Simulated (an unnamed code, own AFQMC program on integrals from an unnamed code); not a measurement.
# CH2B (doublet): AFQMC on the coupled-cluster ladder at distance B1–C2 = 3.773 Å, cc-pVDZ, part 2 of 2

unnamed code, Gaussian basis, and an in-house AFQMC program on its integrals; all values are calculated; cc-pVDZ, frozen cores. The steps go on from the part before.

### Step 9. CCSDT(Q) on UHF

in.yaml

```yaml
crystal:
  periodic: [false, false, false]
  atoms:
    - {symbol: B, position_ang: [0.000000, 0.000000, 2.176863]}
    - {symbol: C, position_ang: [0.000000, 0.000000, -1.596137]}
    - {symbol: H, position_ang: [0.000000, -0.925158, -2.164487]}
    - {symbol: H, position_ang: [0.000000, 0.925158, -2.164487]}
basis:
  gaussian: {orbitals: cc-pVDZ}
magnetization: {spin_polarized: true, initial_magnetization: 1}
correlation: {method: ccsdt_q, electrons: outside_noble_gas}
```

The run is started by

```bash
dft run in.yaml --threads 1 --pin off --events-out ev --progress --plain --max-ram 1382MiB
```

What it wrote (excerpt; [...] marks lines left out):

```text
Functional definition: HF
  name "HF"
  cite "Fock, Z. Phys. 61, 126 (1930) doi:10.1007/BF01340294"
  parent pbe
[...]
665 factors; integrals over basis functions are off by at most 1.7e-7 eV
[...]
mean field -1726.65214257 eV, -63.4532958725 hartree, gradient 1.4e-11 eV, S^2 1.770737; 33 other end points of the search recorded, 0 dependent functions left out
determinant -1726.65214257 eV, -63.4532958725 hartree, with singles and doubles -1731.33141597 eV, -63.6252559985 hartree
determinant -1726.64932672 eV, -63.4531923919 hartree, with singles and doubles -1731.32887000 eV, -63.6251624357 hartree
determinant -1726.64824688 eV, -63.4531527085 hartree, with singles and doubles -1731.34060561 eV, -63.6255937115 hartree
determinant -1726.12661890 eV, -63.4339832341 hartree, with singles and doubles -1731.00852691 eV, -63.6133900443 hartree
[...]
determinant -1726.64824688 eV, -63.4531527085 hartree, with singles and doubles -1731.34137424 eV, -63.6256219579 hartree
determinant -1726.12661890 eV, -63.4339832341 hartree, with singles and doubles -1731.04324113 eV, -63.6146657684 hartree
determinant -1726.12627109 eV, -63.4339704520 hartree, with singles and doubles -1731.04251611 eV, -63.6146391243 hartree
determinant -1726.03114706 eV, -63.4304747087 hartree, with singles and doubles -1730.97700447 eV, -63.6122316160 hartree
2 core orbitals not correlated: weight in the atoms' cores, before any rotation towards them, 1.000 or more for the frozen orbitals, at most 0.000 for the correlated occupied ones
reference -1726.64824688 eV, -63.4531527085 hartree; 5, 4 occupied and 31, 32 virtual orbitals, 665 factors
second order -3.54118931 eV of doubles, -0.00000000 eV of singles
cycle   1  -4.29655139 eV  change   -7.6e-1 eV  update   7.5e-2
[...]
cycle  79  -4.80430540 eV  change   -3.7e-8 eV  update   3.8e-7
perturbative correction -0.00962476 eV, -0.0003537034 hartree
Total energy: -1731.46217704 eV, -63.6300613788 hartree
```

Wall time 38 s (1 thread of AMD EPYC 9R14 (Zen 4), shared host); peak memory 0.28 GiB.

From the report: ⟨S²⟩ of the determinant 1.754 (pure doublet: 0.75); correlation -4.8139 eV; T1 0.021; largest double amplitude 0.22. The determinant is far from a pure spin state, so its energy mixes those of several spin states (harmless only where they are near-degenerate, as at dissociation).

### Step 10. Phaseless AFQMC, CISD trial on UHF

It reads the integrals that the CCSD(T) run on this determinant wrote.

The run is started by

```bash
afqmc ham --method phaseless --trial cisd --walkers 60 --populations 1 --least-time 40 --time-step 0.005 --steps-per-block 50 --equilibration-blocks 40 --max-blocks 300 --target-error 0.00072 --factor-cut 1e-05 --start spin_pure --seed 3867 --release-times 0.24,0.51,0.99,1.62,2.4 --release-step 0.03 --release-every 4 --taylor-order 6
```

What it wrote:

```text
orbitals 36  electrons 5 4  factors 248 of 352
reference energy -63.45315187 Eh
CCSD correlation -0.17246882 Eh in 19 cycles, weight of the determinant in the CISD state 0.8895
energy of the start -63.618366 Eh
 block  time / (1/Eh)  mean weight  energy / Eh
     1     0.250  1.0017  -63.620309
     2     0.500  0.9994  -63.624437
     3     0.750  1.0021  -63.625563
     4     1.000  1.0013  -63.627591
     5     1.250  0.9996  -63.626059
     6     1.500  1.0004  -63.626034
     7     1.750  0.9989  -63.628760
     8     2.000  1.0010  -63.627499
     9     2.250  0.9975  -63.629687
    10     2.500  1.0008  -63.629249
    11     2.750  0.9998  -63.631579
    16     4.000  0.9990  -63.629829
    21     5.250  0.9996  -63.629877
    26     6.500  0.9998  -63.628507
    31     7.750  0.9988  -63.630278
    36     9.000  0.9981  -63.628743
    41    10.250  0.9993  -63.628335
    46    11.500  0.9992  -63.629065
    51    12.750  0.9992  -63.629392
    56    14.000  1.0009  -63.630844
    61    15.250  1.0001  -63.630033
    66    16.500  1.0003  -63.628367
    71    17.750  1.0023  -63.630704
    76    19.000  1.0000  -63.631233
    81    20.250  1.0011  -63.626497
    86    21.500  0.9981  -63.627735
    91    22.750  0.9998  -63.634761
    96    24.000  0.9996  -63.628400
   101    25.250  1.0005  -63.627853
   106    26.500  1.0004  -63.627434
   111    27.750  0.9991  -63.630099
   116    29.000  0.9993  -63.626878
   121    30.250  0.9998  -63.632112
   126    31.500  0.9999  -63.629739
   131    32.750  1.0001  -63.630954
   136    34.000  0.9998  -63.628926
   141    35.250  0.9989  -63.628717
   146    36.500  1.0019  -63.631652
   151    37.750  1.0007  -63.629518
   156    39.000  0.9988  -63.633700
   161    40.250  1.0002  -63.629272
   166    41.500  1.0010  -63.627306
   171    42.750  0.9996  -63.627365
   176    44.000  0.9960  -63.629403
   181    45.250  1.0012  -63.635115
   186    46.500  0.9993  -63.631279
   191    47.750  1.0004  -63.632619
   196    49.000  1.0004  -63.629816
blocks merged  error / Eh  count
     1  0.000201  160
     2  0.000249  80
     4  0.000300  40
     8  0.000340  20
    16  0.000300  10
released: time / (1/Eh)  energy / Eh  error  mean overlap
  0.24  -63.629986  0.000324  0.9990
  0.51  -63.630418  0.000338  0.9899
  0.99  -63.630165  0.000403  1.0056
  1.62  -63.630104  0.000508  1.0165
  2.40  -63.629837  0.000486  1.0149
energy -63.629532 +/- 0.000340 Eh
```

Hardware: 1 thread of AMD EPYC 9R14 (Zen 4), shared host.

Energy -1731.4478 ± 0.0093 eV. Caveats: constraint bias not in the error; other amplitudes.

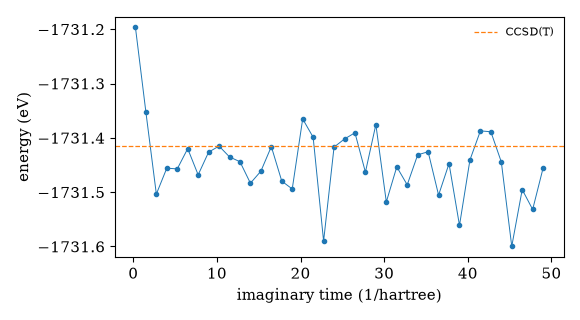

Block energies along the walk.

### Step 11. Phaseless AFQMC, single-determinant trial on UHF

It reads the integrals that the CCSD(T) run on this determinant wrote.

The run is started by

```bash
afqmc ham --method phaseless --trial hf --walkers 120 --populations 1 --least-time 40 --time-step 0.005 --steps-per-block 20 --equilibration-blocks 160 --max-blocks 600 --target-error 0.00216 --factor-cut 1e-05 --start spin_pure --seed 875 --taylor-order 6
```

What it wrote:

```text
orbitals 36  electrons 5 4  factors 248 of 352
reference energy -63.45315187 Eh
CCSD correlation -0.17246882 Eh in 19 cycles, weight of the determinant in the CISD state 0.8895
energy of the start -63.455639 Eh
 block  time / (1/Eh)  mean weight  energy / Eh
     1     0.100  1.0012  -63.489594
     2     0.200  1.0026  -63.512574
     3     0.300  1.0014  -63.524750
     4     0.400  1.0011  -63.542387
     5     0.500  1.0009  -63.558491
     6     0.600  1.0007  -63.570060
     7     0.700  0.9996  -63.583210
     8     0.800  1.0003  -63.589966
     9     0.900  0.9994  -63.595954
    10     1.000  1.0018  -63.598282
    15     1.500  1.0025  -63.630700
    29     2.900  1.0006  -63.647129
    43     4.300  0.9996  -63.627185
    57     5.700  1.0009  -63.635724
    71     7.100  1.0013  -63.623124
    85     8.500  1.0001  -63.646024
    99     9.900  1.0024  -63.630778
   113    11.300  1.0009  -63.628978
   127    12.700  0.9997  -63.639814
   141    14.100  1.0004  -63.664637
   155    15.500  0.9998  -63.633195
   169    16.900  1.0013  -63.621896
   183    18.300  1.0002  -63.629830
   197    19.700  0.9993  -63.644040
   211    21.100  0.9990  -63.632994
   225    22.500  0.9998  -63.611328
   239    23.900  1.0008  -63.639867
   253    25.300  0.9992  -63.611091
   267    26.700  1.0007  -63.633649
   281    28.100  0.9986  -63.641981
   295    29.500  0.9997  -63.622431
   309    30.900  1.0004  -63.648282
   323    32.300  0.9994  -63.647372
   337    33.700  0.9995  -63.647657
   351    35.100  1.0000  -63.600618
   365    36.500  1.0012  -63.622800
   379    37.900  0.9998  -63.630609
   393    39.300  0.9995  -63.635494
   407    40.700  0.9984  -63.659545
   421    42.100  0.9998  -63.628854
   435    43.500  0.9993  -63.640935
   449    44.900  0.9987  -63.622211
   463    46.300  1.0019  -63.615274
   477    47.700  0.9996  -63.627490
   491    49.100  1.0000  -63.627595
   505    50.500  0.9987  -63.623867
   519    51.900  0.9991  -63.619859
   533    53.300  0.9985  -63.640248
   547    54.700  1.0008  -63.671079
   561    56.100  1.0002  -63.649083
   575    57.500  1.0001  -63.650987
blocks merged  error / Eh  count
     1  0.000740  420
     2  0.001005  210
     4  0.001337  105
     8  0.001732  52
    16  0.002138  26
    32  0.002420  13
energy -63.630956 +/- 0.002138 Eh
```

Energy -1731.4865 ± 0.0582 eV. Caveats: constraint bias not in the error; other amplitudes.

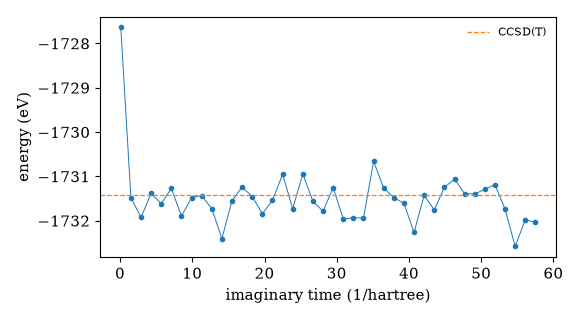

Block energies along the walk.

### Step 12. AFQMC on the ladder

On the UHF determinant, counted from CCSDT(Q) (a yardstick, not exact):

```
                                                             level  energy (eV)  from CCSDT(Q) (kJ/mol)  statistical error (kJ/mol)
                                                                HF   -1726.6482                  +464.5                                     
                                                               MP2   -1730.1894                  +122.8                                     
                                                              CCSD   -1731.3414                   +11.7                                     
                                                           CCSD(T)   -1731.4150                    +4.6                                     
                                                          CCSDT(Q)   -1731.4622                     0.0                                     
               Phaseless AFQMC, CISD trial, step 0.005, 60 walkers   -1731.4478                    +1.4                         0.9
Phaseless AFQMC, single-determinant trial, step 0.005, 120 walkers   -1731.4865                    -2.3                         5.6
```

The functionals' totals stand on their own zeros and serve differences with other points: PBE -1733.327 eV; r2SCAN -1735.161 eV; PBE0 -1733.834 eV; B3LYP -1736.462 eV; wB97M-V -1735.178 eV; B2PLYP -1734.278 eV.

### Step 13. Outcome

This closing draws on all 2 parts.

| quantity | value |
| --- | --- |
| CCSD(T) on UHF from CCSDT(Q) | +4.6 kJ/mol |
| Phaseless AFQMC, CISD trial on UHF from CCSDT(Q) | +1.4 ± 0.9 kJ/mol |
| Phaseless AFQMC, single-determinant trial on UHF from CCSDT(Q) | -2.3 ± 5.6 kJ/mol |

What this shows: On UHF the phaseless walk with the CISD trial lies +1.4 kJ/mol from CCSDT(Q), within three error bars. Error bars are statistical and leave out the constraint, the time step and what remains of the start.
